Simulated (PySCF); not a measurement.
Run report: SiH$_{2}$S, single-point calculation

The run: single-point calculation of SiH$_{2}$S. Method and program: OPBE/6-311++G(2d,2p), RKS (PySCF 2.14.0).

The geometry comes from this level: PBE0-D4/def2-TZVP.

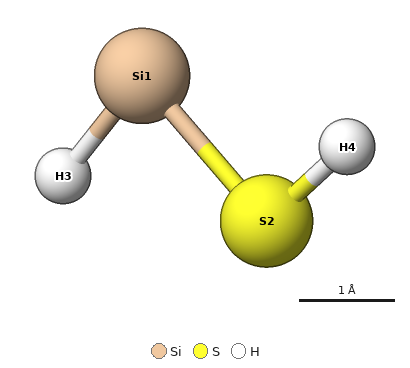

**Figure 1.** The input geometry (ball-and-stick view, seen at a tilt; atoms are numbered from 1 in the order of the input). Bond lengths as drawn: H–S 1.35 Å, H–Si 1.52 Å and S–Si 2.12 Å.

### Results in brief

| quantity | value |
| --- | --- |
| outcome | converged |
| total energy | −689.920445 hartree |
| basis functions | 90 |
| HOMO | −5.85 eV |
| LUMO | −3.28 eV |
| dipole moment | 0.62 D |
| hardware | 1 thread of Arm Neoverse V1, 24 GiB of memory available, shared host |
| wall time | 4.8 s |
| peak memory | 0.32 GiB |

### Notes

Settings chosen away from the usual ones: tied set to false; cart set to false (from true); fitting set to def2-svp-ri (from cc-pvqz-jkfit).

### Input file (run.py)
```python
from pyscf import gto, dft

mol = gto.M(
    atom='''
Si
S 1 2.115322
H 1 1.524995 2 89.25273
H 2 1.345814 1 97.46595 3 -179.91323
''',
    basis='6-311++g(2d,2p)',
    charge=0,
    max_memory=1860,
    verbose=4,
    symmetry=True,
)

mf = dft.RKS(mol, xc='opbe')
mf = mf.density_fit(auxbasis='def2-svp-ri')
mf.kernel()

e_tot = mf.e_tot
print('E = %.10f Eh' % e_tot)
mf.analyze()
```

Command:
```bash
OMP_NUM_THREADS=1 python run.py
```

### The program's output
```
PySCF version 2.14.0

[INPUT] num. atoms = 4
[INPUT] num. electrons = 32
[INPUT] charge = 0
[INPUT] spin (= nelec alpha-beta = 2S) = 0
[INPUT] symmetry True subgroup None
[INPUT] Mole.unit = angstrom
[INPUT] Symbol           X                Y                Z      unit          X                Y                Z       unit  Magmom
[INPUT]  1 Si     0.000000000000   0.000000000000   0.000000000000 AA    0.000000000000   0.000000000000   0.000000000000 Bohr   0.0
[INPUT]  2 S      2.115322000000   0.000000000000   0.000000000000 AA    3.997379245267   0.000000000000   0.000000000000 Bohr   0.0
[INPUT]  3 H      0.019888911819   0.000000000000   1.524865299366 AA    0.037584596254   0.000000000000   2.881577792655 Bohr   0.0
[INPUT]  4 H      2.290192991705   0.002020851066  -1.334403003225 AA    4.327837526721   0.003818855053  -2.521656215893 Bohr   0.0

nuclear repulsion = 73.3930736499922
point group symmetry = C1
symmetry origin: [0. 0. 0.]
symmetry axis x: [1. 0. 0.]
symmetry axis y: [0. 1. 0.]
symmetry axis z: [0. 0. 1.]
num. orbitals of irrep A = 90
number of shells = 42
number of NR pGTOs = 132
number of NR cGTOs = 90
basis = 6-311++g(2d,2p)
ecp = {}

******** <class 'pyscf.df.df_jk.DFRKS'> ********
method = DFRKS
initial guess = minao
damping factor = 0
level_shift factor = 0
DIIS = <class 'pyscf.scf.diis.CDIIS'>
diis_start_cycle = 1
diis_space = 8
diis_damp = 0
SCF conv_tol = 1e-09
SCF conv_tol_grad = None
SCF max_cycles = 50
direct_scf = False
XC library pyscf.dft.libxc version 7.0.0
    S. Lehtola, C. Steigemann, M. J.T. Oliveira, and M. A.L. Marques.,  SoftwareX 7, 1–5 (2018)
XC functionals = opbe
    N. C. Handy and A. J. Cohen.,  Mol. Phys. 99, 403 (2001)
    J. P. Perdew, K. Burke, and M. Ernzerhof.,  Phys. Rev. Lett. 77, 3865 (1996)
    J. P. Perdew, K. Burke, and M. Ernzerhof.,  Phys. Rev. Lett. 78, 1396 (1997)
radial grids:
    Treutler-Ahlrichs [JCP 102, 346 (1995); DOI:10.1063/1.469408] (M4) radial grids

becke partition: Becke, JCP 88, 2547 (1988); DOI:10.1063/1.454033
pruning grids: <function nwchem_prune>
grids dens level: 3
symmetrized grids: True
atomic radii adjust function: <function treutler_atomic_radii_adjust>
small_rho_cutoff = 0
Set gradient conv threshold to 3.16228e-05
Initial guess from minao.
tot grids = 57680
init E= -689.893350538309
  HOMO = -0.237167350773264  LUMO = -0.133646341678976  gap/eV = 2.81695
cycle= 1 E= -689.902586911792  delta_E= -0.00924  |g|= 0.271  |ddm|= 1.62
  HOMO = -0.209929746090688  LUMO = -0.114776545503433  gap/eV = 2.58925
cycle= 2 E= -689.839846143561  delta_E= 0.0627  |g|= 0.473  |ddm|= 0.784
  HOMO = -0.204526903304733  LUMO = -0.11221068078847  gap/eV = 2.51205
cycle= 3 E= -689.915516541094  delta_E= -0.0757  |g|= 0.112  |ddm|= 0.644
  HOMO = -0.217172930637918  LUMO = -0.122637547264282  gap/eV = 2.57244
cycle= 4 E= -689.919779744799  delta_E= -0.00426  |g|= 0.0414  |ddm|= 0.197
  HOMO = -0.215184555462113  LUMO = -0.12043338275635  gap/eV = 2.57831
cycle= 5 E= -689.92043539141  delta_E= -0.000656  |g|= 0.0058  |ddm|= 0.0505
  HOMO = -0.215071446744766  LUMO = -0.1204333424021  gap/eV = 2.57523
cycle= 6 E= -689.920444277212  delta_E= -8.89e-06  |g|= 0.00179  |ddm|= 0.00778
  HOMO = -0.215060552332772  LUMO = -0.120462520165549  gap/eV = 2.57414
cycle= 7 E= -689.920445204051  delta_E= -9.27e-07  |g|= 0.000376  |ddm|= 0.00211
  HOMO = -0.215041541504475  LUMO = -0.12044038537567  gap/eV = 2.57423
cycle= 8 E= -689.920445257474  delta_E= -5.34e-08  |g|= 0.000105  |ddm|= 0.000706
  HOMO = -0.215048119227104  LUMO = -0.120446495982025  gap/eV = 2.57424
cycle= 9 E= -689.920445262438  delta_E= -4.96e-09  |g|= 1.54e-05  |ddm|= 0.000186
  HOMO = -0.215046396016329  LUMO = -0.120445333295141  gap/eV = 2.57423
cycle= 10 E= -689.92044526254  delta_E= -1.02e-10  |g|= 3.66e-06  |ddm|= 3.89e-05
  HOMO = -0.215047288983014  LUMO = -0.12044600824327  gap/eV = 2.57423
```

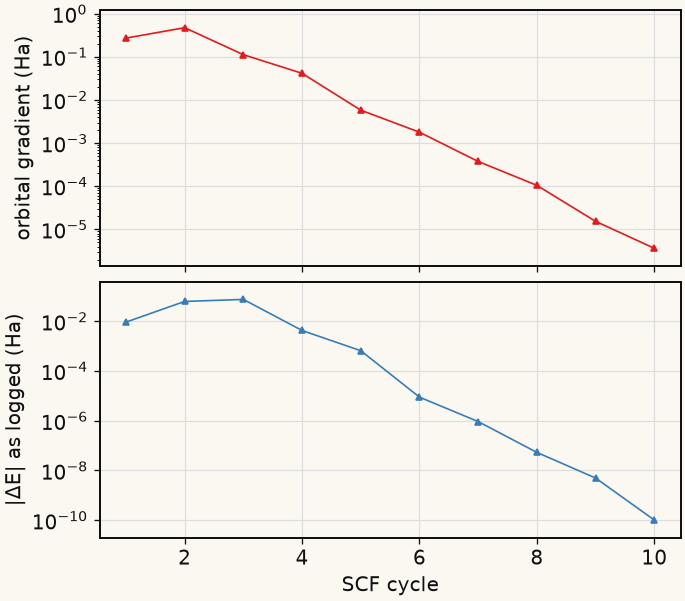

**Figure 2.** Convergence of the self-consistent field: orbital gradient and size of the energy change against the SCF cycle. The residual falls almost steadily, with no more than small rises.

```
Extra cycle  E= -689.920445262519  delta_E= 2.15e-11  |g|= 6.86e-06  |ddm|= 1.83e-05
converged SCF energy = -689.920445262519
E = -689.9204452625 Eh
**** SCF Summaries ****
Total Energy =                        -689.920445262518570
Nuclear Repulsion Energy =              73.393073649992175
One-electron Energy =                -1098.631567033760120
Two-electron Energy =                  335.318048121249319
Two-electron Coulomb Energy =          382.564984838621967
DFT Exchange-Correlation Energy =      -47.246936717372634
HOMO-LUMO gap [eV] =                     2.574231968195559
**** MO energy ****
MO #1   energy= -88.7371232233587  occ= 2
MO #2   energy= -65.8958663038181  occ= 2
MO #3   energy= -7.74212171100248  occ= 2
MO #4   energy= -5.73532324188921  occ= 2
MO #5   energy= -5.73063266043723  occ= 2
MO #6   energy= -5.72922024666761  occ= 2
MO #7   energy= -5.10922494103156  occ= 2
MO #8   energy= -3.50454600957848  occ= 2
MO #9   energy= -3.49839951313795  occ= 2
MO #10  energy= -3.49386953361942  occ= 2
MO #11  energy= -0.688351039670664 occ= 2
MO #12  energy= -0.46008864303146  occ= 2
MO #13  energy= -0.363720387531507 occ= 2
MO #14  energy= -0.304396400051679 occ= 2
MO #15  energy= -0.269812103038609 occ= 2
MO #16  energy= -0.215047288983014 occ= 2
MO #17  energy= -0.12044600824327  occ= 0
MO #18  energy= -0.0319891927543271 occ= 0
MO #19  energy= -0.0144969797128064 occ= 0
MO #20  energy= 0.00895840916297291 occ= 0
MO #21  energy= 0.0247015581573304 occ= 0
MO #22  energy= 0.0393928459094103 occ= 0
MO #23  energy= 0.0400819911343085 occ= 0
MO #24  energy= 0.0532446116498986 occ= 0
MO #25  energy= 0.0661071462977945 occ= 0
MO #26  energy= 0.0749158701071129 occ= 0
MO #27  energy= 0.0758476783038976 occ= 0
MO #28  energy= 0.101704878697248  occ= 0
MO #29  energy= 0.116051664590356  occ= 0
MO #30  energy= 0.131644103400413  occ= 0
MO #31  energy= 0.182488533240688  occ= 0
MO #32  energy= 0.200860300055322  occ= 0
MO #33  energy= 0.204451782211714  occ= 0
MO #34  energy= 0.22718394640808   occ= 0
MO #35  energy= 0.264559196703717  occ= 0
MO #36  energy= 0.28583919401271   occ= 0
MO #37  energy= 0.304897261250711  occ= 0
MO #38  energy= 0.313373639713675  occ= 0
MO #39  energy= 0.314735118061472  occ= 0
MO #40  energy= 0.336211771058331  occ= 0
MO #41  energy= 0.347804539805892  occ= 0
MO #42  energy= 0.40436953368797   occ= 0
MO #43  energy= 0.417047639260065  occ= 0
MO #44  energy= 0.460061498607156  occ= 0
MO #45  energy= 0.509846979272452  occ= 0
MO #46  energy= 0.533009650647634  occ= 0
MO #47  energy= 0.550317797700792  occ= 0
MO #48  energy= 0.581019985345253  occ= 0
MO #49  energy= 0.665580758917284  occ= 0
MO #50  energy= 0.744254585394592  occ= 0
MO #51  energy= 0.785280565836406  occ= 0
MO #52  energy= 0.806521603736376  occ= 0
MO #53  energy= 0.82496621222737   occ= 0
MO #54  energy= 0.844667609345866  occ= 0
MO #55  energy= 1.05789186242027   occ= 0
MO #56  energy= 1.19346504703092   occ= 0
MO #57  energy= 1.24135251339273   occ= 0
MO #58  energy= 1.25979429859333   occ= 0
MO #59  energy= 1.29393711863405   occ= 0
MO #60  energy= 1.60566457048546   occ= 0
MO #61  energy= 1.62456422157107   occ= 0
MO #62  energy= 1.6536507540796    occ= 0
MO #63  energy= 1.66020858536913   occ= 0
MO #64  energy= 1.68861951127685   occ= 0
MO #65  energy= 1.69675379551348   occ= 0
MO #66  energy= 1.72321846720583   occ= 0
MO #67  energy= 1.84179280007413   occ= 0
MO #68  energy= 2.11333213194185   occ= 0
MO #69  energy= 2.13253673458575   occ= 0
MO #70  energy= 2.1441358905399    occ= 0
MO #71  energy= 2.23400994794584   occ= 0
MO #72  energy= 2.38666215002217   occ= 0
MO #73  energy= 2.5675397998351    occ= 0
MO #74  energy= 2.65643595189671   occ= 0
MO #75  energy= 3.6295318726239    occ= 0
MO #76  energy= 3.67833171841661   occ= 0
MO #77  energy= 3.72898905449205   occ= 0
MO #78  energy= 3.77257098975279   occ= 0
MO #79  energy= 3.85438838459512   occ= 0
MO #80  energy= 4.01923292916451   occ= 0
MO #81  energy= 5.44230432719905   occ= 0
MO #82  energy= 7.817217044963     occ= 0
MO #83  energy= 11.036914143831    occ= 0
MO #84  energy= 11.0975015203182   occ= 0
MO #85  energy= 11.1174548633388   occ= 0
MO #86  energy= 16.9453415416424   occ= 0
MO #87  energy= 17.0517327054269   occ= 0
MO #88  energy= 17.1514430923274   occ= 0
MO #89  energy= 140.251130014921   occ= 0
MO #90  energy= 188.066510874616   occ= 0
 ** Mulliken pop on meta-lowdin orthogonal AOs  **
 ** Mulliken pop  **
pop of  0 Si 1s           1.99996
pop of  0 Si 2s           1.99971
pop of  0 Si 3s           1.69897
pop of  0 Si 4s           0.01114
pop of  0 Si 5s           0.00037
pop of  0 Si 6s           0.00029
pop of  0 Si 7s           0.00018
pop of  0 Si 2px          1.99993
pop of  0 Si 2py          1.99991
pop of  0 Si 2pz          1.99994
pop of  0 Si 3px          0.77552
pop of  0 Si 3py          0.29756
pop of  0 Si 3pz          1.04047
pop of  0 Si 4px          0.00667
pop of  0 Si 4py          0.00120
pop of  0 Si 4pz          0.00641
pop of  0 Si 5px          0.00027
pop of  0 Si 5py          0.00006
pop of  0 Si 5pz          0.00044
pop of  0 Si 6px          0.00030
pop of  0 Si 6py          0.00003
pop of  0 Si 6pz          0.00005
pop of  0 Si 7px          0.00027
pop of  0 Si 7py          0.00006
pop of  0 Si 7pz          0.00008
pop of  0 Si 3dxy         0.01069
pop of  0 Si 3dyz         0.00000
pop of  0 Si 3dz^2        0.01058
pop of  0 Si 3dxz         0.00420
pop of  0 Si 3dx2-y2      0.00812
pop of  0 Si 4dxy         0.00010
pop of  0 Si 4dyz         0.00000
pop of  0 Si 4dz^2        0.00139
pop of  0 Si 4dxz         0.00014
pop of  0 Si 4dx2-y2      0.00044
pop of  1 S 1s            1.99994
pop of  1 S 2s            1.99970
pop of  1 S 3s            1.72304
pop of  1 S 4s            0.00631
pop of  1 S 5s            0.00108
pop of  1 S 6s            0.00051
pop of  1 S 7s            0.00044
pop of  1 S 2px           1.99992
pop of  1 S 2py           1.99993
pop of  1 S 2pz           1.99991
pop of  1 S 3px           1.44411
pop of  1 S 3py           1.68129
pop of  1 S 3pz           1.25601
pop of  1 S 4px           0.00549
pop of  1 S 4py           0.00013
pop of  1 S 4pz           0.00916
pop of  1 S 5px           0.00070
pop of  1 S 5py           0.00064
pop of  1 S 5pz           0.00060
pop of  1 S 6px           0.00043
pop of  1 S 6py           0.00008
pop of  1 S 6pz           0.00003
pop of  1 S 7px           0.00028
pop of  1 S 7py           0.00001
pop of  1 S 7pz           0.00008
pop of  1 S 3dxy          0.00498
pop of  1 S 3dyz          0.00149
pop of  1 S 3dz^2         0.01392
pop of  1 S 3dxz          0.00742
pop of  1 S 3dx2-y2       0.00712
pop of  1 S 4dxy          0.00017
pop of  1 S 4dyz          0.00004
pop of  1 S 4dz^2         0.00019
pop of  1 S 4dxz          0.00021
pop of  1 S 4dx2-y2       0.00019
pop of  2 H 1s            1.06393
pop of  2 H 2s            0.00287
pop of  2 H 3s            0.00208
pop of  2 H 4s            0.00050
pop of  2 H 2px           0.00040
pop of  2 H 2py           0.00005
pop of  2 H 2pz           0.00478
pop of  2 H 3px           0.00005
pop of  2 H 3py           0.00000
pop of  2 H 3pz           0.00000
pop of  3 H 1s            0.86678
pop of  3 H 2s            0.00670
pop of  3 H 3s            0.00268
pop of  3 H 4s            0.00071
pop of  3 H 2px           0.00098
pop of  3 H 2py           0.00156
pop of  3 H 2pz           0.00459
pop of  3 H 3px           0.00007
pop of  3 H 3py           0.00000
pop of  3 H 3pz           0.00022
 ** Mulliken atomic charges  **
charge of    0Si =      0.12453
charge of    1S =     -0.16555
charge of    2H =     -0.07467
charge of    3H =      0.11569
Dipole moment(X, Y, Z, Debye):  0.24449,  0.00063, -0.56664
```

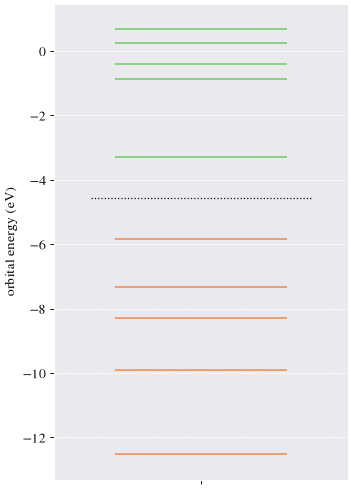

**Figure 3.** Orbital energies near the frontier; the dotted line parts filled from empty levels, and levels within 0.02 eV of each other stand side by side. Highest filled −5.85 eV, lowest empty −3.28 eV, 2.57 eV apart.
